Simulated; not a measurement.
**BGeC (quartet): correlated methods under varied settings**

Aim: run BGeC (quartet) at one geometry under a spread of methods and options, and see what each costs and gives.

The runs use an electronic-structure code, Gaussian basis; the settings change from run to run.

18 further runs of the same task are left out: 9 that didn't finish, 9 set aside as unsound or not needed.

## (1) The system

The geometry is a PBE0/def2-TZVP stationary point (not a proven minimum) of the parent state, kept for this charge and spin. No spin-orbit coupling is included. The filled d shell of Ge may be among the frozen orbitals whatever the setting's name suggests; the logs give the count.

3 atoms, charge 0, spin multiplicity 4.

Atoms are counted from 1 here; the program's logs count them from 0.

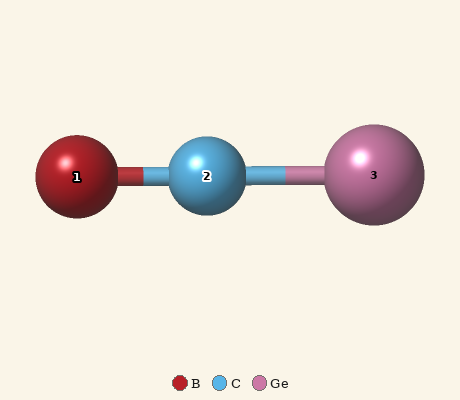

The structure; boron red, carbon blue, germanium pink; atoms are numbered from 1 in the order of the file.

As a file:

```
B     0.0000    0.0000    1.4986
C     0.0000    0.0000    0.1296
Ge    0.0000    0.0000   -1.6282
```

## (2) CCSD on ROHF/6-31G*

in.yaml reads:

```yaml
crystal:
  periodic: [false, false, false]
  atoms:
    - {symbol: B, position_ang: [0.000000, 0.000000, 1.498600]}
    - {symbol: C, position_ang: [0.000000, 0.000000, 0.129600]}
    - {symbol: Ge, position_ang: [0.000000, 0.000000, -1.628200]}
basis:
  gaussian: {orbitals: "6-31G*"}
magnetization: {spin_polarized: false, initial_magnetization: 3}
correlation: {method: ccsd, electrons: outside_noble_gas}
scf: {lower_state_search: off}
```

Command:

```sh
> dft run in.yaml --threads 1 --pin off --events-out ev --progress --plain --max-ram 2393MiB
```

The log of the run, shortened:

```text
Functional definition: HF
  name "HF"
  cite "Fock, Z. Phys. 61, 126 (1930) doi:10.1007/BF01340294"
  parent pbe
[...]
593 factors; integrals over basis functions are off by at most 1.2e-3 eV
[...]
mean field -58162.28423999 eV, -2137.4245220073 hartree, gradient 2.6e-6 eV, S^2 3.750000; 0 other end points of the search recorded, 0 dependent functions left out
16 core orbitals not correlated: weight in the atoms' cores, before any rotation towards them, 0.998 or more for the frozen orbitals, at most 0.001 for the correlated occupied ones
reference -58162.28423999 eV, -2137.4245220073 hartree; 7, 4 occupied and 42, 45 virtual orbitals, 593 factors
second order -5.53833582 eV of doubles, -0.08160279 eV of singles
cycle   1  -6.10353528 eV  change   -4.8e-1 eV  update   8.4e-2
[...]
cycle  15  -6.45413035 eV  change    1.1e-7 eV  update   4.8e-6
Total energy: -58168.73837034 eV, -2137.6617069229 hartree
Checks for a lower state left out: stability, starts, cluster_reference, orbital_swaps, neighbouring_geometries, increment
```

Wall time 5.5 s (1 thread of Intel Xeon at 2.50GHz, shared host).

From the report: correlation -6.4541 eV; T1 0.030; largest double amplitude 0.06.

## (3) BCCD/6-31G

in.yaml reads:

```yaml
crystal:
  periodic: [false, false, false]
  atoms:
    - {symbol: B, position_ang: [0.000000, 0.000000, 1.498600]}
    - {symbol: C, position_ang: [0.000000, 0.000000, 0.129600]}
    - {symbol: Ge, position_ang: [0.000000, 0.000000, -1.628200]}
basis:
  gaussian: {orbitals: 6-31G}
magnetization: {spin_polarized: true, initial_magnetization: 3}
hamiltonian: {xc: {name: PBE0}}
correlation: {method: bccd, electrons: valence}
scf: {omitted_lower_state_checks: [cluster_reference]}
output: {forces: true}
```

Same command.

The log of the run, shortened:

```text
Functional definition: PBE0
  name "PBE0"
  cite "Adamo & Barone, J. Chem. Phys. 110, 6158 (1999) doi:10.1063/1.478522"
  cite "Perdew, Burke & Ernzerhof, Phys. Rev. Lett. 77, 3865 (1996) doi:10.1103/PhysRevLett.77.3865"
  parent pbe
[...]
504 factors; integrals over basis functions are off by at most 4.0e-4 eV
[...]
mean field -58205.09072975 eV, -2138.9976314908 hartree, gradient 7.7e-6 eV, S^2 3.760200; 6 other end points of the search recorded, 0 dependent functions left out
11 core orbitals not correlated: weight in the atoms' cores, before any rotation towards them, 1.000 or more for the frozen orbitals, at most 0.000 for the correlated occupied ones
reference -58160.17914885 eV, -2137.3471613348 hartree; 12, 9 occupied and 24, 27 virtual orbitals, 504 factors
second order -8.17424814 eV of doubles, -0.24289969 eV of singles
cycle   1  -8.02950650 eV  change    3.8e-1 eV  update   8.1e-2
[...]
cycle  23  -8.36807338 eV  change    1.5e-7 eV  update   2.0e-7
[...]
Total energy: -58168.54722223 eV, -2137.6546823595 hartree
Atom 0 at     0.000000     0.000000     1.498600 Å, force     0.000000    -0.000000     2.872452 eV/Å
Atom 1 at     0.000000     0.000000     0.129600 Å, force    -0.000000     0.000000     1.779123 eV/Å
Atom 2 at     0.000000     0.000000    -1.628200 Å, force     0.000000     0.000000    -4.651575 eV/Å
Dipole moment:     0.000000    -0.000000     0.191091 e Å
Checks for a lower state left out: cluster_reference
```

Wall time 27 s (1 thread of Intel Xeon at 2.50GHz, shared host).

From the report: ⟨S²⟩ of the determinant 3.760 (pure quartet: 3.75); correlation -8.3681 eV; largest double amplitude 0.08.

## (4) CCSD(T) on UHF/STO-3G

in.yaml reads:

```yaml
crystal:
  periodic: [false, false, false]
  atoms:
    - {symbol: B, position_ang: [0.000000, 0.000000, 1.498600]}
    - {symbol: C, position_ang: [0.000000, 0.000000, 0.129600]}
    - {symbol: Ge, position_ang: [0.000000, 0.000000, -1.628200]}
basis:
  gaussian: {orbitals: STO-3G}
magnetization: {spin_polarized: true, initial_magnetization: 3}
correlation: {method: ccsd_t, electrons: valence}
```

Same command.

The log of the run, shortened:

```text
Functional definition: HF
  name "HF"
  cite "Fock, Z. Phys. 61, 126 (1930) doi:10.1007/BF01340294"
  parent pbe
[...]
306 factors; integrals over basis functions are off by at most 6.9e-5 eV
[...]
mean field -57504.96158056 eV, -2113.2683598228 hartree, gradient 2.8e-8 eV, S^2 3.810307; 21 other end points of the search recorded, 0 dependent functions left out
determinant -57504.96158056 eV, -2113.2683598228 hartree, with singles and doubles -57508.24856933 eV, -2113.3891544319 hartree
determinant -57504.96106904 eV, -2113.2683410247 hartree, with singles and doubles -57508.26140205 eV, -2113.3896260258 hartree
determinant -57504.94033129 eV, -2113.2675789266 hartree, with singles and doubles -57508.14628972 eV, -2113.3853957255 hartree
determinant -57504.19605425 eV, -2113.2402272495 hartree, with singles and doubles -57507.64397231 eV, -2113.3669359014 hartree
[...]
determinant -57502.29354844 eV, -2113.1703114507 hartree, with singles and doubles -57505.53086623 eV, -2113.2892806850 hartree
determinant -57504.96158056 eV, -2113.2683598228 hartree, with singles and doubles -57508.27232009 eV, -2113.3900272561 hartree
determinant -57504.96106904 eV, -2113.2683410247 hartree, with singles and doubles -57508.27071027 eV, -2113.3899680963 hartree
determinant -57504.94033129 eV, -2113.2675789266 hartree, with singles and doubles -57508.15860640 eV, -2113.3858483554 hartree
[...]
11 core orbitals not correlated: weight in the atoms' cores, before any rotation towards them, 1.000 or more for the frozen orbitals, at most 0.000 for the correlated occupied ones
reference -57504.96106904 eV, -2113.2683410247 hartree; 12, 9 occupied and 5, 8 virtual orbitals, 306 factors
second order -2.57985565 eV of doubles, -0.00000000 eV of singles
cycle   1  -3.30963868 eV  change    2.5e-6 eV  update   1.1e-5
perturbative correction -0.12434870 eV, -0.0045697305 hartree
Total energy: -57508.39505643 eV, -2113.3945377334 hartree
```

It took 29 s on 1 thread of Intel Xeon at 2.50GHz, shared host.

From the report: ⟨S²⟩ of the determinant 3.787 (pure quartet: 3.75); correlation -3.4340 eV; T1 0.022; largest double amplitude 0.10.

## (5) HF/STO-3G

in.yaml: that of step 4 with these lines changed.

```diff
@@ -9,2 +9,3 @@
 magnetization: {spin_polarized: true, initial_magnetization: 3}
-correlation: {method: ccsd_t, electrons: valence}
+hamiltonian: {xc: hf}
+output: {forces: true, orbitals: {seedname: orbitals}}
```

Launched as before.

The log of the run, shortened:

```text
Functional definition: HF
  name "HF"
  cite "Fock, Z. Phys. 61, 126 (1930) doi:10.1007/BF01340294"
  parent pbe
[...]
306 factors; integrals over basis functions are off by at most 6.9e-5 eV
[...]
mean field -57504.96158056 eV, -2113.2683598228 hartree, gradient 2.1e-8 eV, S^2 3.810307; 7 other end points of the search recorded, 0 dependent functions left out
[...]
reference -57504.96158056 eV, -2113.2683598228 hartree; 23, 20 occupied and 5, 8 virtual orbitals, 306 factors
Total energy: -57504.96158056 eV, -2113.2683598228 hartree
Atom 0 at     0.000000     0.000000     1.498600 Å, force     0.000000    -0.000000    -0.897427 eV/Å
Atom 1 at     0.000000     0.000000     0.129600 Å, force    -0.000000     0.000000    -0.105947 eV/Å
Atom 2 at     0.000000     0.000000    -1.628200 Å, force     0.000000    -0.000000     1.003374 eV/Å
Dipole moment:     0.000000     0.000000     0.194750 e Å
```

Run time: 5.5 s. Hardware: 1 thread of Intel Xeon at 2.50GHz, shared host.

From the report: ⟨S²⟩ of the determinant 3.810 (pure quartet: 3.75).

## (6) CASSCF(7,6)/cc-pVDZ

in.yaml reads:

```yaml
crystal:
  periodic: [false, false, false]
  atoms:
    - {symbol: B, position_ang: [0.000000, 0.000000, 1.498600]}
    - {symbol: C, position_ang: [0.000000, 0.000000, 0.129600]}
    - {symbol: Ge, position_ang: [0.000000, 0.000000, -1.628200]}
basis:
  gaussian: {orbitals: cc-pVDZ}
magnetization: {spin_polarized: false, initial_magnetization: 3}
correlation: {active_space: {window: {electrons: 7, orbitals: 6}, states: [{multiplicity: 4, weights: [0.5, 1]}]}}
output: {forces: true}
```

Launched as before.

The log of the run, shortened:

```text
Functional definition: HF
  name "HF"
  cite "Fock, Z. Phys. 61, 126 (1930) doi:10.1007/BF01340294"
  parent pbe
[...]
1024 factors; integrals over basis functions are off by at most 2.2e-7 eV
[...]
mean field -58169.36459598 eV, -2137.6847202907 hartree, gradient 4.9e-6 eV, S^2 3.750000; 14 other end points of the search recorded, 0 dependent functions left out
reference -58169.36459598 eV, -2137.6847202907 hartree; 23, 20 occupied and 32, 35 virtual orbitals, 1024 factors
state -58169.75583434 eV, -2137.6990980355 hartree
state -58169.48955704 eV, -2137.6893125249 hartree
[...]
the orbitals are reached from a further start. From the first start the search ends at -58169.43909619 eV, -2137.6874581230 hartree
[...]
Total energy: -58169.57831614 eV, -2137.6925743618 hartree
Atom 0 at     0.000000     0.000000     1.498600 Å, force     0.000000    -0.000000     2.024923 eV/Å
Atom 1 at     0.000000     0.000000     0.129600 Å, force    -0.000000     0.000000     2.058067 eV/Å
Atom 2 at     0.000000     0.000000    -1.628200 Å, force     0.000000    -0.000000    -4.082990 eV/Å
Dipole moment:     0.000000    -0.000000     0.199203 e Å
```

Run time: 54 s. Hardware: 1 thread of Intel Xeon at 2.50GHz, shared host.

From the report: 90 determinants; active occupations (of the averaged states) 1.99, 1.66, 1.31, 1.00, 1.00, 0.04.

## (7) BCCD on UHF/cc-pVDZ

in.yaml reads:

```yaml
crystal:
  periodic: [false, false, false]
  atoms:
    - {symbol: B, position_ang: [0.000000, 0.000000, 1.498600]}
    - {symbol: C, position_ang: [0.000000, 0.000000, 0.129600]}
    - {symbol: Ge, position_ang: [0.000000, 0.000000, -1.628200]}
basis:
  gaussian: {orbitals: cc-pVDZ}
magnetization: {spin_polarized: true, initial_magnetization: 3}
correlation: {method: bccd, electrons: outside_noble_gas, diis_vectors: 4}
```

Launched as before.

The log of the run, shortened:

```text
Functional definition: HF
  name "HF"
  cite "Fock, Z. Phys. 61, 126 (1930) doi:10.1007/BF01340294"
  parent pbe
[...]
597 factors; integrals over basis functions are off by at most 7.3e-4 eV
[...]
mean field -58169.52560415 eV, -2137.6906372319 hartree, gradient 2.8e-6 eV, S^2 3.787004; 18 other end points of the search recorded, 0 dependent functions left out
determinant -58169.52560415 eV, -2137.6906372319 hartree, with singles and doubles -58175.78806216 eV, -2137.9207783190 hartree
determinant -58169.35497123 eV, -2137.6843665878 hartree, with singles and doubles -58175.56981440 eV, -2137.9127578619 hartree
determinant -58168.29378153 eV, -2137.6453685856 hartree, with singles and doubles -58174.72932714 eV, -2137.8818705247 hartree
determinant -58168.07969371 eV, -2137.6375010034 hartree, with singles and doubles -58174.86770312 eV, -2137.8869557480 hartree
determinant -58168.07771589 eV, -2137.6374283196 hartree, with singles and doubles -58174.82463990 eV, -2137.8853732040 hartree
determinant -58167.64185408 eV, -2137.6214106937 hartree, with singles and doubles -58173.68290276 eV, -2137.8434151381 hartree
determinant -58169.52560415 eV, -2137.6906372319 hartree, with singles and doubles -58175.79183577 eV, -2137.9209169966 hartree
determinant -58169.35497123 eV, -2137.6843665878 hartree, with singles and doubles -58175.57419950 eV, -2137.9129190112 hartree
16 core orbitals not correlated: weight in the atoms' cores, before any rotation towards them, 0.999 or more for the frozen orbitals, at most 0.001 for the correlated occupied ones
reference -58169.52560415 eV, -2137.6906372319 hartree; 7, 4 occupied and 32, 35 virtual orbitals, 597 factors
second order -5.39515168 eV of doubles, -0.00000000 eV of singles
cycle   1  -6.24750476 eV  change    1.9e-2 eV  update   9.5e-3
[...]
cycle  11  -6.24698141 eV  change   -1.3e-6 eV  update   1.3e-5
Total energy: -58175.77258556 eV, -2137.9202095642 hartree
```

Wall time 73 s (1 thread of Intel Xeon at 2.50GHz, shared host).

From the report: ⟨S²⟩ of the determinant 3.787 (pure quartet: 3.75); correlation -6.2470 eV; largest double amplitude 0.06.

## (8) The runs in one table

| level | correlated | functions | energy (eV) | time |
| --- | --- | --- | --- | --- |
| CCSD on ROHF/6-31G* | outside noble gas | 65 | -58168.7384 | 5.5 s |
| BCCD/6-31G (on PBE0 orbitals) | valence | 47 | -58168.5472 | 27 s |
| CCSD(T) on UHF/STO-3G | valence | 28 | -57508.3951 | 29 s |
| HF/STO-3G |  | 28 | -57504.9616 | 5.5 s |
| CASSCF(7,6)/cc-pVDZ (mean of several states) |  | 55 | -58169.5783 | 54 s |
| BCCD on UHF/cc-pVDZ | outside noble gas | 55 | -58175.7726 | 73 s |

## (9) Outcome

| quantity | value |
| --- | --- |
| runs | 6 |
| quickest | HF/STO-3G, 5.5 s |
| slowest | BCCD on UHF/cc-pVDZ, 73 s |

Total energies in different bases, with other cores or another treatment of relativity can't be set against each other. BCCD on UHF/cc-pVDZ took 13 times as long as HF/STO-3G; the jobs differ in more than the method.
